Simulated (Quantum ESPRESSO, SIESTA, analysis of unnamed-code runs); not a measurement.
# Al_i (4-fold void) in AlAs (F-43m): levels and formation energies (SIESTA), part 2 of 3

Question: at which Fermi levels does Al_i (4-fold void) in AlAs (F-43m) change its charge? Model: a cell of 54 host atoms with 1 Al put in.

SIESTA 5.4.2; SIESTA numerical-orbital DFT, PBEsol, DZP basis, PseudoDojo 0.4.1 potentials converted to PSML; charged supercells in a uniform background, point-charge correction with alignment at far sites.

So far. Step 2 (Band edges): The gap at this level is 1.52 eV.

### Step 3. Relaxing each charge state

Level of this step: SIESTA numerical-orbital DFT, PBEsol, DZP basis, PseudoDojo 0.4.1 potentials converted to PSML; relaxation of all atoms of a defect supercell (SIESTA).

Each state starts from the atoms near the defect displaced at random, so that no symmetry of the ideal site is imposed. An odd electron count needs spin polarisation, and the total moment is held fixed to keep the state apart from its neighbours in spin. Charge 0 is shown in full.

Contents of defect.fdf:

```
SystemName                      Al28As27
SystemLabel                     defect
NumberOfSpecies                 2
NumberOfAtoms                   55
%block ChemicalSpeciesLabel
  1   13 Al
  2   33 As
%endblock ChemicalSpeciesLabel
LatticeConstant                 1.0 Ang
%block LatticeVectors
     0.007860000     8.549952000     8.549952000
     8.549952000     0.007860000     8.549952000
     8.549952000     8.549952000     0.007860000
%endblock LatticeVectors
AtomicCoordinatesFormat         Fractional
%block AtomicCoordinatesAndAtomicSpecies
     0.000022914     0.000022914     0.000022914  1
     0.081525286     0.083738865     0.087855061  2
    -0.004162605     0.001824270     0.332244924  1
     0.081345723     0.082160288     0.421679088  2
     0.000022914     0.000022914     0.666689580  1
     0.083308958     0.083308958     0.749975625  2
    -0.003151180     0.332099410    -0.000282356  1
     0.079089418     0.420583840     0.082784413  2
     0.003417151     0.329439126     0.335521708  1
     0.083308958     0.416642292     0.416642292  2
     0.000022914     0.333356247     0.666689580  1
     0.083308958     0.416642292     0.749975625  2
     0.000022914     0.666689580     0.000022914  1
     0.083308958     0.749975625     0.083308958  2
     0.000022914     0.666689580     0.333356247  1
     0.083308958     0.749975625     0.416642292  2
     0.000022914     0.666689580     0.666689580  1
     0.083308958     0.749975625     0.749975625  2
     0.333356247     0.000022914     0.000022914  1
     0.416642292     0.083308958     0.083308958  2
     0.333356247     0.000022914     0.333356247  1
     0.416642292     0.083308958     0.416642292  2
     0.333356247     0.000022914     0.666689580  1
     0.416642292     0.083308958     0.749975625  2
     0.333356247     0.333356247     0.000022914  1
     0.416642292     0.416642292     0.083308958  2
     0.333356247     0.333356247     0.333356247  1
     0.416642292     0.416642292     0.416642292  2
     0.333356247     0.333356247     0.666689580  1
     0.416642292     0.416642292     0.749975625  2
     0.333356247     0.666689580     0.000022914  1
     0.416642292     0.749975625     0.083308958  2
     0.333356247     0.666689580     0.333356247  1
     0.416642292     0.749975625     0.416642292  2
     0.333356247     0.666689580     0.666689580  1
     0.416642292     0.749975625     0.749975625  2
     0.666689580     0.000022914     0.000022914  1
     0.749975625     0.083308958     0.083308958  2
     0.666689580     0.000022914     0.333356247  1
     0.751151508     0.079220088     0.420539485  2
     0.666689580     0.000022914     0.666689580  1
     0.749975625     0.083308958     0.749975625  2
     0.666689580     0.333356247     0.000022914  1
     0.746556307     0.416769161     0.082034809  2
     0.667655499     0.330382743     0.337710539  1
     0.750689639     0.417362383     0.411914922  2
     0.666689580     0.333356247     0.666689580  1
     0.749975625     0.416642292     0.749975625  2
     0.666689580     0.666689580     0.000022914  1
     0.749975625     0.749975625     0.083308958  2
     0.666689580     0.666689580     0.333356247  1
     0.749975625     0.749975625     0.416642292  2
     0.666689580     0.666689580     0.666689580  1
     0.749975625     0.749975625     0.749975625  2
     0.913493579     0.254669658     0.248456198  1
%endblock AtomicCoordinatesAndAtomicSpecies
%block kgrid.MonkhorstPack
    2   0   0  0.50
    0   2   0  0.50
    0   0   2  0.50
%endblock kgrid.MonkhorstPack
XC.Functional                   GGA
XC.Authors                      PBEsol
PAO.BasisSize                   DZP
PAO.EnergyShift                 0.005 Ry
Mesh.Cutoff                     300 Ry
Spin                            polarized
%block DM.InitSpin
     3   0.200
     7   0.200
     9   0.200
    45   0.200
    55   0.200
%endblock DM.InitSpin
Spin.Fix                        true
Spin.Total                      1.0
OccupationFunction              FD
ElectronicTemperature           0.01 eV
MaxSCFIterations                150
SCF.MustConverge                true
SCF.Mixer.Method                Pulay
SCF.Mixer.Weight                0.1
SCF.Mixer.History               10
SCF.DM.Tolerance                3.0e-4
SCF.H.Tolerance                 3.0e-3 eV
WriteForces                     true
Charge.Mulliken                 end
SaveRho                         true
SaveElectrostaticPotential      true
Charge.Hirshfeld                end
Charge.Voronoi                  end
MD.TypeOfRun                    Broyden
MD.Steps                        90
MD.MaxForceTol                  0.04 eV/Ang
MD.MaxDispl                     0.15 Ang
WriteCoorStep                   true
AtomCoorFormatOut               Fractional
```

On the command line:

```bash
> OMP_NUM_THREADS=1 siesta defect.fdf > defect.out
```

The program printed:

```text
Version         : 5.4.2

                           ***********************
                           *  WELCOME TO SIESTA  *
                           ***********************

[...]
reinit: Reading from file defect.fdf

reinit: -----------------------------------------------------------------------
reinit: System Name: Al28As27
reinit: -----------------------------------------------------------------------
reinit: System Label: defect
reinit: -----------------------------------------------------------------------

[...]
initatom: Reading input for the pseudopotentials and atomic orbitals ----------
Species number:   1 Atomic number:   13 Label: Al
Species number:   2 Atomic number:   33 Label: As

[... pseudopotential checks and orbital generation ...]

prinput: Basis input

PAO.BasisType split

%block ChemicalSpeciesLabel
    1   13 Al                      # Species index, atomic number, species label
    2   33 As                      # Species index, atomic number, species label
%endblock ChemicalSpeciesLabel

%block PAO.Basis                 # Define Basis set
# WARNING: This information might be incomplete!
Al                    2                    # Species label, number of l-shells
 n=3   0   2                         # n, l, Nzeta
   6.641      4.635
   1.000      1.000
 n=3   1   2 P   1                   # n, l, Nzeta, Polarization, NzetaPol
   8.738      6.223
   1.000      1.000
As                    4                    # Species label, number of l-shells
 n=4   0   2                         # n, l, Nzeta
   5.233      3.543
   1.000      1.000
 n=4   1   2                         # n, l, Nzeta
   6.885      4.743
   1.000      1.000
 n=3   2   1                         # n, l, Nzeta
   2.743
   1.000
 n=4   2   1                         # n, l, Nzeta
   6.885
   1.000
%endblock PAO.Basis

prinput: ----------------------------------------------------------------------

coor:   Atomic-coordinates input format  =     Fractional

[...]
siesta: System type = bulk

initatomlists: Number of atoms, orbitals, and projectors:     55   850   990

[... echo of the settings ...]

siesta: k-grid: Number of k-points = 4
siesta: k-points from Monkhorst-Pack grid
siesta: k-cutoff (effective) =    12.080 Ang
siesta: k-point supercell and displacements
siesta: k-grid:     2     0     0      0.500
siesta: k-grid:     0     2     0      0.500
siesta: k-grid:     0     0     2      0.500

diag: Algorithm                                     = D&C
diag: Absolute tolerance                            =  0.100E-15
diag: Orthogonalization factor                      =  0.100E-05

superc: Internal auxiliary supercell:     3 x     3 x     3  =      27
superc: Number of atoms, orbitals, and projectors:   1485  22950  26730

                     ====================================
                        Begin Broyden opt. move =      0
                     ====================================

[...]
superc: Internal auxiliary supercell:     3 x     3 x     3  =      27
superc: Number of atoms, orbitals, and projectors:   1485  22950  26730

outcell: Unit cell vectors (Ang):
        0.007860    8.549952    8.549952
        8.549952    0.007860    8.549952
        8.549952    8.549952    0.007860

outcell: Cell vector modules (Ang)   :   12.091461   12.091461   12.091461
outcell: Cell angles (23,13,12) (deg):     59.9392     59.9392     59.9392
outcell: Cell volume (Ang**3)        :   1248.3080
[...]
Initializing Density Matrix...

[...]
DM filled with atomic data (user-defined):

InitMesh: MESH = 108 x 108 x 108 = 1259712
InitMesh: Mesh cutoff (required, used) =   300.000   330.434 Ry

[...]
iscf     Eharris(eV)        E_KS(eV)     FreeEng(eV)     dDmax     Ef_up Ef_dn(eV) dHmax(eV)
   scf:    1   -79546.178910   -79595.882516   -79595.888047  0.780365 -3.672456 -4.653857  1.626018
[...]
scf:    2   -79596.834950   -79596.383716   -79596.389861  0.022169 -3.652758 -4.604178  0.859129
[...]
scf:    3   -79597.352928   -79596.916250   -79596.922502  0.024958 -3.635047 -4.544677  0.482105
[...]
scf:    4   -79597.292869   -79597.143135   -79597.149167  0.011180 -3.629284 -4.519296  0.261264
[...]
scf:    5   -79597.173501   -79597.159698   -79597.165389  0.004805 -3.624934 -4.512879  0.215203
[...]
scf:    6   -79597.170498   -79597.165807   -79597.171164  0.005190 -3.619614 -4.506665  0.143516
[...]
scf:    7   -79597.168846   -79597.167421   -79597.172675  0.002540 -3.617132 -4.504769  0.060418
[...]
scf:    8   -79597.168342   -79597.167978   -79597.173157  0.000892 -3.616622 -4.505253  0.009748
[...]
scf:    9   -79597.168117   -79597.168053   -79597.173198  0.000312 -3.616673 -4.503971  0.005215
[...]
scf:   10   -79597.168095   -79597.168075   -79597.173209  0.000096 -3.616877 -4.504664  0.003580
[...]
spin moment: {S} , |S| = {        0.0        0.0    1.00000 }     1.00000

SCF Convergence by DM+H criterion
max |DM_out - DM_in|         :     0.0001614774
max |H_out - H_in|      (eV) :     0.0021880822
SCF cycle converged after 11 iterations

Using DM_out to compute the final energy and forces

siesta: E_KS(eV) =           -79597.1681

siesta: E_KS - E_eggbox =    -79597.1681

siesta: Atomic forces (eV/Ang):
[... rows ...]
[...]
DM extrapolation coefficients:
1   1.00000
New DM after history re-use:

[...]
iscf     Eharris(eV)        E_KS(eV)     FreeEng(eV)     dDmax     Ef_up Ef_dn(eV) dHmax(eV)
   scf:    1   -79597.867384   -79597.924802   -79597.925456  0.037047 -3.569836 -4.328267  0.098841
[...]
scf:    2   -79597.843132   -79597.900705   -79597.901386  0.002373 -3.574944 -4.348728  0.345123
[...]
scf:    3   -79597.932272   -79597.926908   -79597.927567  0.002006 -3.570800 -4.332263  0.013432
[...]
scf:    4   -79597.926981   -79597.926954   -79597.927618  0.000302 -3.570760 -4.331597  0.002486
[...]
scf:    5   -79597.926961   -79597.926959   -79597.927624  0.000051 -3.570775 -4.331480  0.001548
     spin moment: {S} , |S| = {        0.0        0.0    1.00000 }     1.00000

SCF Convergence by DM+H criterion
[...]
SCF cycle converged after 5 iterations

[...]
siesta: E_KS(eV) =           -79597.9270

siesta: Atomic forces (eV/Ang):
     1    0.003389   -0.004319   -0.004651
     2   -0.007158   -0.009765   -0.002644
     3   -0.003948    0.008369    0.008481
     4   -0.002117   -0.025278    0.003724
     5   -0.010874   -0.017231    0.006687
     6    0.001420   -0.002553   -0.009264
     7   -0.005282    0.011116    0.018553
     8    0.005519    0.011998   -0.003338
     9    0.029042   -0.006216    0.017459
    10    0.013760    0.013684    0.012783
[...]
51   -0.006469    0.003404   -0.007232
    52    0.001269   -0.007793    0.002005
    53    0.001522    0.000356   -0.002382
    54    0.001650    0.001806    0.002682
    55    0.003939    0.032976    0.005557
   Tot   -0.005216    0.000829    0.016564
   Max    0.032976
   Res    0.007722    sqrt( Sum f_i^2 / 3N )
   Max    0.032976    constrained

Stress tensor Voigt[x,y,z,yz,xz,xy] (kbar):       -8.95       -8.88       -8.89        1.32        1.40        1.28
[...]
outcoor: Relaxed atomic coordinates (fractional):
   -0.00066162   -0.00106607   -0.00074413   1       1  Al
    0.08485207    0.08144805    0.08175485   2       2  As
    0.00314381   -0.01365632    0.33834604   1       3  Al
    0.08531831    0.08051581    0.41978309   2       4  As
   -0.00100213   -0.00126632    0.67016667   1       5  Al
    0.08378864    0.08312060    0.75012440   2       6  As
    0.00308461    0.33802608   -0.01535918   1       7  Al
    0.08436008    0.41870529    0.08121648   2       8  As
    0.00635443    0.33750384    0.33926215   1       9  Al
    0.08659212    0.41997341    0.41977794   2      10  As
   -0.00171038    0.33166118    0.66810532   1      11  Al
    0.08604491    0.41969021    0.74084577   2      12  As
   -0.00118798    0.66925518   -0.00066289   1      13  Al
    0.08373242    0.74973702    0.08318832   2      14  As
   -0.00158328    0.66836087    0.33174944   1      15  Al
    0.08576024    0.74229060    0.41909577   2      16  As
   -0.00114826    0.66826345    0.66769036   1      17  Al
    0.08376096    0.74965217    0.75020682   2      18  As
    0.33538941   -0.00082839   -0.00055656   1      19  Al
    0.41650321    0.08340516    0.08353536   2      20  As
[...]
0.74825445    0.41857913    0.41836018   2      46  As
    0.66583014    0.33262307    0.66868868   1      47  Al
    0.74971012    0.41707841    0.74967076   2      48  As
    0.66538725    0.66889909   -0.00060007   1      49  Al
    0.74958876    0.75053935    0.08314246   2      50  As
    0.66583545    0.66905646    0.33233995   1      51  Al
    0.74981794    0.74952910    0.41713275   2      52  As
    0.66617168    0.66667685    0.66673146   1      53  Al
    0.74993776    0.74928211    0.75018384   2      54  As
    0.91753593    0.25312937    0.25096540   1      55  Al

[...]
siesta: Final energy (eV):
siesta:  Band Struct. =  -12963.572732
siesta:       Kinetic =   56585.876987
siesta:       Hartree =   27628.915631
[...]
siesta:         Exch. =  -17023.409433
siesta:         Corr. =   -1078.999425
[...]
siesta:   Exch.-corr. =  -18102.408858
siesta:  Ion-electron = -112239.121962
siesta:       Ion-ion =  -33471.188756
[...]
siesta:         Total =  -79597.926959
siesta:      Fermi_up =      -3.570775
siesta:      Fermi_dn =      -4.331480

siesta: Stress tensor (static) (eV/Ang**3):
siesta:    -0.005584    0.000798    0.000876
siesta:     0.000798   -0.005539    0.000823
siesta:     0.000876    0.000823   -0.005549

siesta: Cell volume =       1248.307959 Ang**3

siesta: Pressure (static):
siesta:                Solid            Molecule  Units
siesta:           0.00006053          0.00006072  Ry/Bohr**3
siesta:           0.00555718          0.00557480  eV/Ang**3
siesta:           8.90357719          8.93181220  kBar

[...]
mulliken: Qtot =      245.000

[...]
mulliken: Qtot =      244.000

Mulliken Atomic Populations:
Atom #   charge [q] valence [e]      Sz [e]  Species
     1    -0.471018    3.471018    0.029631  Al
     2     0.408373   14.591627    0.010347  As
     3    -0.396177    3.396177    0.023144  Al
     4     0.412878   14.587122    0.016141  As
     5    -0.472060    3.472060    0.031912  Al
     6     0.464237   14.535763    0.007458  As
     7    -0.387345    3.387345    0.025481  Al
     8     0.411934   14.588066    0.016572  As
     9    -0.384813    3.384813    0.078015  Al
    10     0.470990   14.529010    0.009338  As
    11    -0.455461    3.455461    0.024706  Al
    12     0.464958   14.535042    0.006280  As
    13    -0.474248    3.474248    0.031539  Al
    14     0.463637   14.536363    0.007255  As
    15    -0.456898    3.456898    0.023781  Al
    16     0.463072   14.536928    0.006205  As
    17    -0.456836    3.456836    0.014499  Al
    18     0.465185   14.534815    0.007911  As
    19    -0.472187    3.472187    0.021570  Al
    20     0.473469   14.526531    0.004899  As
[...]
46     0.413261   14.586739    0.016337  As
    47    -0.473241    3.473241    0.031727  Al
    48     0.463574   14.536426    0.007473  As
    49    -0.472387    3.472387    0.023263  Al
    50     0.473468   14.526532    0.004955  As
    51    -0.474198    3.474198    0.030831  Al
    52     0.463247   14.536753    0.007235  As
    53    -0.469472    3.469472    0.021600  Al
    54     0.462951   14.537049    0.004260  As
    55     0.040260    2.959740    0.068466  Al
 Total    -0.000000                1.000000

[...]
Job completed
```

Hardware: 1 MPI rank of Intel Xeon Platinum 8259CL at 2.50GHz (Skylake/Cascade Lake), shared host.

The steps and moves of this run count from the displaced start.

The steps of the relaxation:

```
step  energy less that of the first step (eV)  largest force (eV/Å)
   0                                   0.0000                2.2133
   1                                  -0.3336                1.3687
   2                                  -0.6225                0.6283
   3                                  -0.7307                0.1994
   4                                  -0.7468                0.1139
   5                                  -0.7546                0.0507
   6                                  -0.7563                0.0582
   7                                  -0.7589                0.0345
```

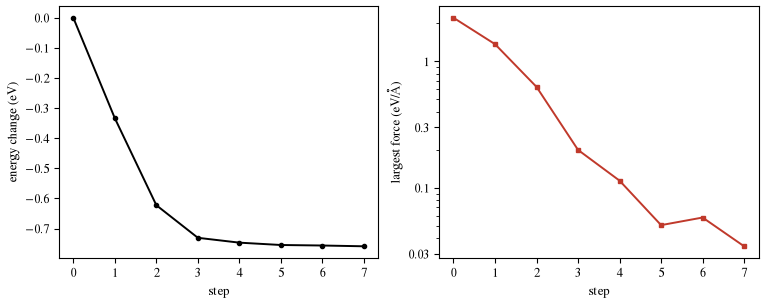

Energy and largest force along the relaxation.

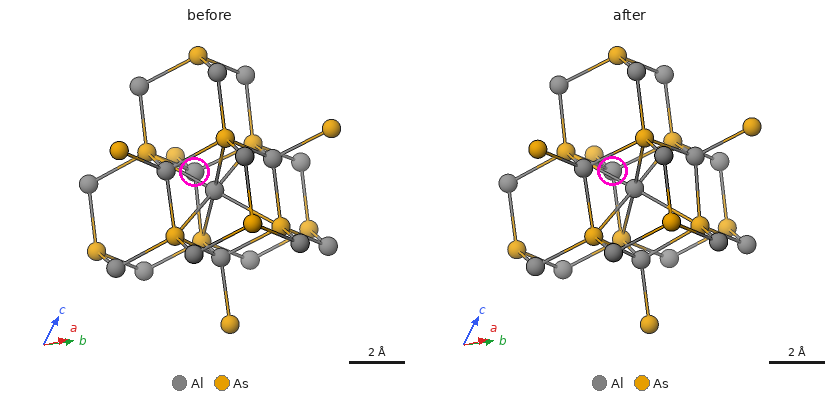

Before and after: the atoms that start within 5 Å of the centre. Al45, which moves most, is ringed if it is among them.

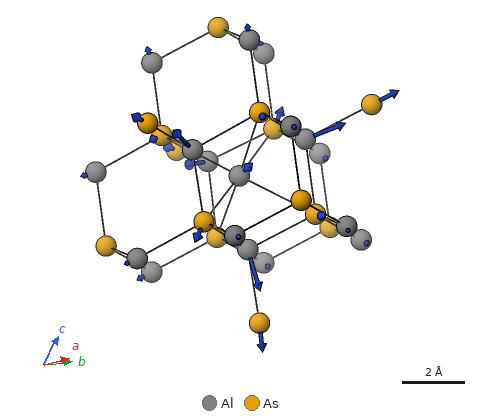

Displacements in the relaxation near the centre, exaggerated; the longest in the cell stands for 0.17 Å.

The atoms that moved most (Å):

```
atom      dx      dy      dz  length
Al45   0.066  -0.125  -0.086   0.166
 Al3  -0.080   0.114  -0.070   0.156
 Al7  -0.078  -0.076   0.104   0.150
 Al9   0.101   0.057   0.094   0.149
As10   0.055   0.055   0.057   0.096
As28   0.052  -0.052  -0.053   0.091
As12  -0.052  -0.055   0.049   0.090
 As2  -0.072  -0.024   0.009   0.076
```

Neighbours of Al55 at the end:

```
atom  distance (Å)
 Al9         2.583
Al45         2.626
 Al7         2.628
 Al3         2.632
 As8         2.841
As46         2.845
 As4         2.877
As44         2.906
 As2         2.914
As40         2.935
```

Energies on the run's own zero. States near gap, by row:

```
spin  k  band  energy (eV)  filled by count
  up  0   241       -5.974                1
  up  0   242       -5.586                1
  up  0   243       -5.585                1
  up  0   244       -4.955                1
  up  0   245       -3.647                1
  up  0   246       -3.529                0
  up  0   247       -3.523                0
  up  0   248       -3.293                0
  up  0   249       -3.236                0
  up  1   241       -5.995                1
  up  1   242       -5.897                1
  up  1   243       -5.703                1
  up  1   244       -4.667                1
  up  1   245       -3.621                1
  up  1   246        -3.23                0
  up  1   247       -3.159                0
  up  1   248       -3.018                0
  up  1   249       -2.835                0
down  0   240       -5.969                1
down  0   241       -5.968                1
down  0   242        -5.58                1
down  0   243       -5.579                1
down  0   244       -4.898                1
down  0   245       -3.551                0
down  0   246       -3.477                0
down  0   247       -3.471                0
down  0   248       -3.235                0
down  1   240       -6.085                1
down  1   241       -5.987                1
down  1   242        -5.89                1
down  1   243       -5.697                1
down  1   244       -4.618                1
down  1   245       -3.553                0
down  1   246       -3.184                0
down  1   247       -3.112                0
down  1   248       -2.948                0
```

(Part 2 of 3 ends here.)

[Logs are printed without paths, hosts, clocks, repeated set-up lines and the standing remarks that a program may print on its own settings, such as how far it seeks lower states.]

[Hosts, paths, dates, database ids (printed as entryN), source tags and the programs' standing remarks are cut or masked in the printed files.]

[For some hosts the program warned that the k-mesh of the response run may be too coarse for force constants and the static dielectric constant; such warnings are not shown here.]

[Charge tables in the logs are Mulliken or Hirshfeld populations, whose sizes and signs can differ; where basis functions stand at a vacancy, SIESTA counts their charge against the missing atom's valence.]

[In relaxation paths of CP2K, step 0 can be the structure after the first move, since the trajectory file begins there, and the last row can be the final structure solved once more.]

[This study's Quantum ESPRESSO runs used version 7.5.]
